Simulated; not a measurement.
**BGeCl (quintet): correlated methods under varied settings**

What do other methods and options give for BGeCl (quintet) at this geometry, and how long do they take?

Program: an electronic-structure code, Gaussian basis. Level of theory: the settings change from run to run. These are calculated values, not measurements.

26 further runs of the same task are left out: 15 that didn't finish, 11 set aside as unsound or not needed.

### Step 1. The system

The geometry is a PBE0/def2-TZVP stationary point (not a proven minimum) of the parent state, kept for this charge and spin. No spin-orbit coupling is included. The filled d shell of Ge may be among the frozen orbitals whatever the setting's name suggests; the logs give the count.

3 atoms, charge 0, spin multiplicity 5.

Atoms are counted from 1 here; the program's logs count them from 0.

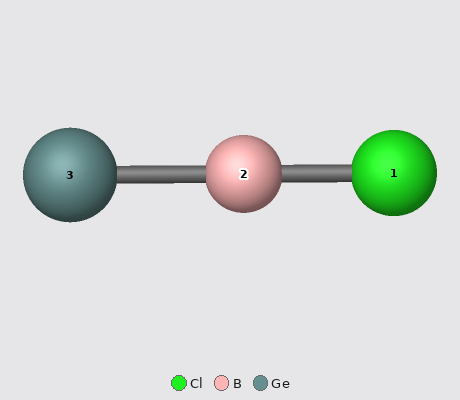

The geometry (chlorine green, boron pink, germanium teal); atoms are numbered from 1 in the order of the file.

### Step 2. CCSD on ROHF/cc-pVDZ

File in.yaml:

```yaml
crystal:
  periodic: [false, false, false]
  atoms:
    - {symbol: Cl, position_ang: [0.000000, 0.000000, -1.778800]}
    - {symbol: B, position_ang: [0.000000, 0.000000, -0.086600]}
    - {symbol: Ge, position_ang: [0.000000, 0.000000, 1.865400]}
basis:
  gaussian: {orbitals: cc-pVDZ}
magnetization: {spin_polarized: false, initial_magnetization: 4}
correlation: {method: ccsd, electrons: outside_noble_gas}
```

On the command line:

```console
$ dft run in.yaml --threads 1 --pin off --events-out ev --progress --plain --max-ram 2393MiB
```

The program printed, shortened:

```text
Functional definition: HF
  name "HF"
  cite "Fock, Z. Phys. 61, 126 (1930) doi:10.1007/BF01340294"
  parent pbe
[...]
656 factors; integrals over basis functions are off by at most 9.9e-4 eV
[...]
mean field -69644.32171396 eV, -2559.3816163715 hartree, gradient 2.5e-6 eV, S^2 6.000000; 3 other end points of the search recorded, 0 dependent functions left out
[...]
determinant -69644.32171396 eV, -2559.3816163715 hartree, with singles and doubles -69651.57001904 eV, -2559.6479866699 hartree
determinant -69641.37016105 eV, -2559.2731488026 hartree, with singles and doubles -69649.12761447 eV, -2559.5582299574 hartree
20 core orbitals not correlated: weight in the atoms' cores, before any rotation towards them, 1.000 or more for the frozen orbitals, at most 0.000 for the correlated occupied ones
reference -69644.32171396 eV, -2559.3816163715 hartree; 9, 5 occupied and 30, 34 virtual orbitals, 656 factors
second order -6.33737157 eV of doubles, -0.08517301 eV of singles
cycle   1  -7.24872875 eV  change   -4.2e-4 eV  update   1.4e-3
[...]
cycle   7  -7.24915211 eV  change   -4.1e-6 eV  update   6.7e-6
Total energy: -69651.57086608 eV, -2559.6480177979 hartree
```

It took 12 s on 1 thread of AMD EPYC, shared host.

From the report: correlation -7.2492 eV; T1 0.029; largest double amplitude 0.07.

### Step 3. BCCD on UHF/STO-3G

File in.yaml:

```yaml
crystal:
  periodic: [false, false, false]
  atoms:
    - {symbol: Cl, position_ang: [0.000000, 0.000000, -1.778800]}
    - {symbol: B, position_ang: [0.000000, 0.000000, -0.086600]}
    - {symbol: Ge, position_ang: [0.000000, 0.000000, 1.865400]}
basis:
  gaussian: {orbitals: STO-3G}
magnetization: {spin_polarized: true, initial_magnetization: 4}
hamiltonian: {pseudopotentials: {relativity: none}}
correlation: {method: bccd, electrons: outside_noble_gas}
```

Launched as before.

The program printed, shortened:

```text
Functional definition: HF
  name "HF"
  cite "Fock, Z. Phys. 61, 126 (1930) doi:10.1007/BF01340294"
  parent pbe
[...]
332 factors; integrals over basis functions are off by at most 4.1e-5 eV
[...]
mean field -68858.87768276 eV, -2530.5170806178 hartree, gradient 4.0e-6 eV, S^2 6.014289; 3 other end points of the search recorded, 0 dependent functions left out
20 core orbitals not correlated, not the lowest: weight in the atoms' cores, before any rotation towards them, 0.966 or more for the frozen orbitals, at most 0.024 for the correlated occupied ones
reference -68858.87768276 eV, -2530.5170806178 hartree; 9, 5 occupied and 3, 7 virtual orbitals, 332 factors
second order -0.96640237 eV of doubles, -0.00000000 eV of singles
cycle   1  -1.19275615 eV  change   -2.3e-1 eV  update   6.2e-2
[...]
cycle  10  -1.39810560 eV  change   -4.9e-6 eV  update   1.7e-5
Total energy: -68860.27578836 eV, -2530.5684600510 hartree
```

It took 2.4 s on 1 thread of AMD EPYC, shared host.

From the report: ⟨S²⟩ of the determinant 6.014 (pure quintet: 6.00); correlation -1.3981 eV; largest double amplitude 0.09.

### Step 4. BCCD(T) on UHF/cc-pVDZ

File in.yaml:

```yaml
crystal:
  periodic: [false, false, false]
  atoms:
    - {symbol: Cl, position_ang: [0.000000, 0.000000, -1.778800]}
    - {symbol: B, position_ang: [0.000000, 0.000000, -0.086600]}
    - {symbol: Ge, position_ang: [0.000000, 0.000000, 1.865400]}
basis:
  gaussian: {orbitals: cc-pVDZ}
magnetization: {spin_polarized: true, initial_magnetization: 4}
correlation: {method: bccd_t, electrons: outside_noble_gas}
scf: {omitted_lower_state_checks: [cluster_reference]}
```

Launched as before.

The program printed, shortened:

```text
Functional definition: HF
  name "HF"
  cite "Fock, Z. Phys. 61, 126 (1930) doi:10.1007/BF01340294"
  parent pbe
[...]
656 factors; integrals over basis functions are off by at most 9.9e-4 eV
[...]
mean field -69644.49590696 eV, -2559.3880178460 hartree, gradient 6.5e-6 eV, S^2 6.018830; 2 other end points of the search recorded, 0 dependent functions left out
20 core orbitals not correlated: weight in the atoms' cores, before any rotation towards them, 0.999 or more for the frozen orbitals, at most 0.000 for the correlated occupied ones
reference -69644.49590696 eV, -2559.3880178460 hartree; 9, 5 occupied and 30, 34 virtual orbitals, 656 factors
second order -6.24097282 eV of doubles, -0.00000000 eV of singles
cycle   1  -6.81760117 eV  change   -5.8e-1 eV  update   7.8e-2
[...]
cycle  11  -7.08237720 eV  change   -9.6e-6 eV  update   1.6e-5
perturbative correction -0.23768852 eV, -0.0087348921 hartree
Total energy: -69651.81597269 eV, -2559.6570252997 hartree
Checks for a lower state left out: cluster_reference
```

Wall time 8.5 s (1 thread of AMD EPYC, shared host).

From the report: ⟨S²⟩ of the determinant 6.019 (pure quintet: 6.00); correlation -7.3201 eV; largest double amplitude 0.07.

### Step 5. BCCD(T) on UHF/STO-3G

Edit in.yaml of step 4 so:

```diff
@@ -7,5 +7,4 @@
 basis:
-  gaussian: {orbitals: cc-pVDZ}
+  gaussian: {orbitals: STO-3G}
 magnetization: {spin_polarized: true, initial_magnetization: 4}
 correlation: {method: bccd_t, electrons: outside_noble_gas}
-scf: {omitted_lower_state_checks: [cluster_reference]}
```

The command is unchanged.

The program printed, shortened:

```text
Functional definition: HF
  name "HF"
  cite "Fock, Z. Phys. 61, 126 (1930) doi:10.1007/BF01340294"
  parent pbe
[...]
332 factors; integrals over basis functions are off by at most 4.1e-5 eV
[...]
mean field -68858.87768276 eV, -2530.5170806178 hartree, gradient 4.0e-6 eV, S^2 6.014289; 3 other end points of the search recorded, 0 dependent functions left out
20 core orbitals not correlated, not the lowest: weight in the atoms' cores, before any rotation towards them, 0.966 or more for the frozen orbitals, at most 0.024 for the correlated occupied ones
reference -68858.87768276 eV, -2530.5170806178 hartree; 9, 5 occupied and 3, 7 virtual orbitals, 332 factors
second order -0.96640237 eV of doubles, -0.00000000 eV of singles
cycle   1  -1.19275615 eV  change   -2.3e-1 eV  update   6.2e-2
[...]
cycle  10  -1.39810560 eV  change   -4.9e-6 eV  update   1.7e-5
perturbative correction -0.04772648 eV, -0.0017539156 hartree
Total energy: -68860.32351484 eV, -2530.5702139666 hartree
```

It took 2.5 s on 1 thread of AMD EPYC, shared host.

From the report: ⟨S²⟩ of the determinant 6.014 (pure quintet: 6.00); correlation -1.4458 eV; largest double amplitude 0.09.

### Step 6. CCSD on ROHF/cc-pVDZ

File in.yaml:

```yaml
crystal:
  periodic: [false, false, false]
  atoms:
    - {symbol: Cl, position_ang: [0.000000, 0.000000, -1.778800]}
    - {symbol: B, position_ang: [0.000000, 0.000000, -0.086600]}
    - {symbol: Ge, position_ang: [0.000000, 0.000000, 1.865400]}
basis:
  gaussian: {orbitals: cc-pVDZ}
magnetization: {spin_polarized: false, initial_magnetization: 4}
correlation: {method: ccsd, electrons: outside_noble_gas}
output: {forces: true}
```

The command is unchanged.

The program printed, shortened:

```text
Functional definition: HF
  name "HF"
  cite "Fock, Z. Phys. 61, 126 (1930) doi:10.1007/BF01340294"
  parent pbe
[...]
656 factors; integrals over basis functions are off by at most 9.9e-4 eV
[...]
mean field -69644.32171396 eV, -2559.3816163715 hartree, gradient 2.5e-6 eV, S^2 6.000000; 3 other end points of the search recorded, 0 dependent functions left out
[...]
determinant -69644.32171396 eV, -2559.3816163715 hartree, with singles and doubles -69651.57001904 eV, -2559.6479866699 hartree
determinant -69641.37016105 eV, -2559.2731488026 hartree, with singles and doubles -69649.12761447 eV, -2559.5582299574 hartree
20 core orbitals not correlated: weight in the atoms' cores, before any rotation towards them, 1.000 or more for the frozen orbitals, at most 0.000 for the correlated occupied ones
reference -69644.32171396 eV, -2559.3816163715 hartree; 9, 5 occupied and 30, 34 virtual orbitals, 656 factors
second order -6.33737157 eV of doubles, -0.08517301 eV of singles
cycle   1  -7.24872879 eV  change   -4.2e-4 eV  update   1.4e-3
[...]
cycle   9  -7.24914626 eV  change    1.4e-7 eV  update   7.0e-7
[...]
Total energy: -69651.57086022 eV, -2559.6480175829 hartree
Atom 0 at     0.000000     0.000000    -1.778800 Å, force     0.000000     0.000000    -1.062771 eV/Å
Atom 1 at     0.000000     0.000000    -0.086600 Å, force    -0.000000    -0.000000    -0.533815 eV/Å
Atom 2 at     0.000000     0.000000     1.865400 Å, force    -0.000000     0.000000     1.596585 eV/Å
Dipole moment:    -0.000000     0.000000     0.194814 e Å
```

Wall time 20 s (1 thread of AMD EPYC, shared host).

From the report: correlation -7.2491 eV; T1 0.029; largest double amplitude 0.07.

### Step 7. CCSD(T) on UHF/cc-pVDZ

Edit in.yaml of step 6 so:

```diff
@@ -8,4 +8,6 @@
   gaussian: {orbitals: cc-pVDZ}
-magnetization: {spin_polarized: false, initial_magnetization: 4}
-correlation: {method: ccsd, electrons: outside_noble_gas}
+magnetization: {spin_polarized: true, initial_magnetization: 4}
+correlation: {method: ccsd_t, electrons: outside_noble_gas, diis_vectors: 2}
+accuracy: high
+scf: {lower_state_search: off}
 output: {forces: true}
```

Launched as before.

The program printed, shortened:

```text
Functional definition: HF
  name "HF"
  cite "Fock, Z. Phys. 61, 126 (1930) doi:10.1007/BF01340294"
  parent pbe
[...]
1156 factors; integrals over basis functions are off by at most 4.4e-9 eV
[...]
mean field -69644.49597435 eV, -2559.3880203225 hartree, gradient 3.2e-8 eV, S^2 6.018830; 0 other end points of the search recorded, 0 dependent functions left out
20 core orbitals not correlated: weight in the atoms' cores, before any rotation towards them, 0.999 or more for the frozen orbitals, at most 0.000 for the correlated occupied ones
reference -69644.49597435 eV, -2559.3880203225 hartree; 9, 5 occupied and 30, 34 virtual orbitals, 1156 factors
second order -6.24098554 eV of doubles, -0.00000000 eV of singles
cycle   1  -6.79329223 eV  change   -5.5e-1 eV  update   7.8e-2
[...]
cycle  29  -7.09763142 eV  change   3.3e-11 eV  update  8.0e-10
perturbative correction -0.22059650 eV, -0.0081067719 hartree
[...]
Total energy: -69651.81420227 eV, -2559.6569602382 hartree
Atom 0 at     0.000000     0.000000    -1.778800 Å, force     0.000000    -0.000000    -1.101353 eV/Å
Atom 1 at     0.000000     0.000000    -0.086600 Å, force    -0.000000     0.000000    -0.534883 eV/Å
Atom 2 at     0.000000     0.000000     1.865400 Å, force    -0.000000    -0.000000     1.636236 eV/Å
Dipole moment:     0.000000     0.000000     0.176949 e Å
Checks for a lower state left out: starts, cluster_reference, orbital_swaps, neighbouring_geometries, increment
```

It took 33 s on 1 thread of AMD EPYC, shared host; peak memory 0.29 GiB.

From the report: ⟨S²⟩ of the determinant 6.019 (pure quintet: 6.00); correlation -7.3182 eV; T1 0.025; largest double amplitude 0.07.

### Step 8. CASCI(6,5)/STO-3G

File in.yaml:

```yaml
crystal:
  periodic: [false, false, false]
  atoms:
    - {symbol: Cl, position_ang: [0.000000, 0.000000, -1.778800]}
    - {symbol: B, position_ang: [0.000000, 0.000000, -0.086600]}
    - {symbol: Ge, position_ang: [0.000000, 0.000000, 1.865400]}
basis:
  gaussian: {orbitals: STO-3G}
magnetization: {spin_polarized: false, initial_magnetization: 4}
hamiltonian: {pseudopotentials: {relativity: scalar}}
correlation: {active_space: {window: {electrons: 6, orbitals: 5}, fixed_orbitals: true}}
scf: {lower_state_search: full}
output: {forces: true}
```

Same command.

The program printed, shortened:

```text
Functional definition: HF
  name "HF"
  cite "Fock, Z. Phys. 61, 126 (1930) doi:10.1007/BF01340294"
  parent pbe
[...]
332 factors; integrals over basis functions are off by at most 4.1e-5 eV
[...]
mean field -69345.60307372 eV, -2548.4039088212 hartree, gradient 5.5e-6 eV, S^2 6.000000; 8 other end points of the search recorded, 0 dependent functions left out
reference -69345.60307372 eV, -2548.4039088212 hartree; 29, 25 occupied and 3, 7 virtual orbitals, 332 factors
state -69345.60307372 eV, -2548.4039088212 hartree
[...]
Total energy: -69345.60307372 eV, -2548.4039088212 hartree
Relativity: scalar
Atom 0 at     0.000000     0.000000    -1.778800 Å, force     0.000000    -0.000000    -2.389350 eV/Å
Atom 1 at     0.000000     0.000000    -0.086600 Å, force    -0.000000     0.000000     3.568415 eV/Å
Atom 2 at     0.000000     0.000000     1.865400 Å, force     0.000000     0.000000    -1.179065 eV/Å
Dipole moment:    -0.000000     0.000000     0.683396 e Å
```

Wall time 3.6 s (1 thread of AMD EPYC, shared host).

From the report: 2 determinants; active occupations 2.00, 1.00, 1.00, 1.00, 1.00. With so small a space the active step adds no correlation: the energy is the mean field's.

### Step 9. CCSD on ROHF/def2-SVP

File in.yaml:

```yaml
crystal:
  periodic: [false, false, false]
  atoms:
    - {symbol: Cl, position_ang: [0.000000, 0.000000, -1.778800]}
    - {symbol: B, position_ang: [0.000000, 0.000000, -0.086600]}
    - {symbol: Ge, position_ang: [0.000000, 0.000000, 1.865400]}
basis:
  gaussian: {orbitals: def2-SVP}
magnetization: {spin_polarized: false, initial_magnetization: 4}
correlation: {method: ccsd, electrons: valence, diis_vectors: 12}
output: {forces: true}
```

Same command.

The program printed, shortened:

```text
Functional definition: HF
  name "HF"
  cite "Fock, Z. Phys. 61, 126 (1930) doi:10.1007/BF01340294"
  parent pbe
[...]
620 factors; integrals over basis functions are off by at most 1.3e-3 eV
[...]
mean field -69633.34418177 eV, -2558.9781995041 hartree, gradient 2.4e-6 eV, S^2 6.000000; 4 other end points of the search recorded, 0 dependent functions left out
[...]
determinant -69633.34418177 eV, -2558.9781995041 hartree, with singles and doubles -69643.89749769 eV, -2559.3660267111 hartree
determinant -69630.27396309 eV, -2558.8653710489 hartree, with singles and doubles -69641.36747654 eV, -2559.2730501484 hartree
15 core orbitals not correlated: weight in the atoms' cores, before any rotation towards them, 1.000 or more for the frozen orbitals, at most 0.000 for the correlated occupied ones
reference -69633.34418177 eV, -2558.9781995041 hartree; 14, 10 occupied and 35, 39 virtual orbitals, 620 factors
second order -9.93321437 eV of doubles, -0.10409724 eV of singles
cycle   1  -10.55236790 eV  change    9.5e-4 eV  update   1.5e-3
[...]
cycle   9  -10.55289322 eV  change    1.7e-7 eV  update   7.1e-7
[...]
Total energy: -69643.89707499 eV, -2559.3660111770 hartree
Atom 0 at     0.000000     0.000000    -1.778800 Å, force     0.000000     0.000000    -0.724856 eV/Å
Atom 1 at     0.000000     0.000000    -0.086600 Å, force    -0.000000    -0.000000    -0.632404 eV/Å
Atom 2 at     0.000000     0.000000     1.865400 Å, force     0.000000     0.000000     1.357260 eV/Å
Dipole moment:    -0.000000    -0.000000     0.146819 e Å
```

Run time: 37 s. Hardware: 1 thread of AMD EPYC, shared host; peak memory 0.26 GiB.

From the report: correlation -10.5529 eV; T1 0.022; largest double amplitude 0.07.

### Step 10. All runs side by side

| level | correlated | functions | energy (eV) | time |
| --- | --- | --- | --- | --- |
| CCSD on ROHF/cc-pVDZ | outside noble gas | 59 | -69651.5709 | 12 s |
| BCCD on UHF/STO-3G | outside noble gas | 32 | -68860.2758 | 2.4 s |
| BCCD(T) on UHF/cc-pVDZ | outside noble gas | 59 | -69651.8160 | 8.5 s |
| BCCD(T) on UHF/STO-3G | outside noble gas | 32 | -68860.3235 | 2.5 s |
| CCSD on ROHF/cc-pVDZ | outside noble gas | 59 | -69651.5709 | 20 s |
| CCSD(T) on UHF/cc-pVDZ | outside noble gas | 59 | -69651.8142 | 33 s |
| CASCI(6,5)/STO-3G (relativity set) |  | 32 | -69345.6031 | 3.6 s |
| CCSD on ROHF/def2-SVP | valence | 64 | -69643.8971 | 37 s |

### Step 11. Outcome

| quantity | value |
| --- | --- |
| runs | 8 |
| quickest | BCCD on UHF/STO-3G, 2.4 s |
| slowest | CCSD on ROHF/def2-SVP, 37 s |

What this shows: Total energies in different bases, with other cores or another treatment of relativity can't be set against each other. CCSD on ROHF/def2-SVP took 15 times as long as BCCD on UHF/STO-3G; the jobs differ in more than the method.
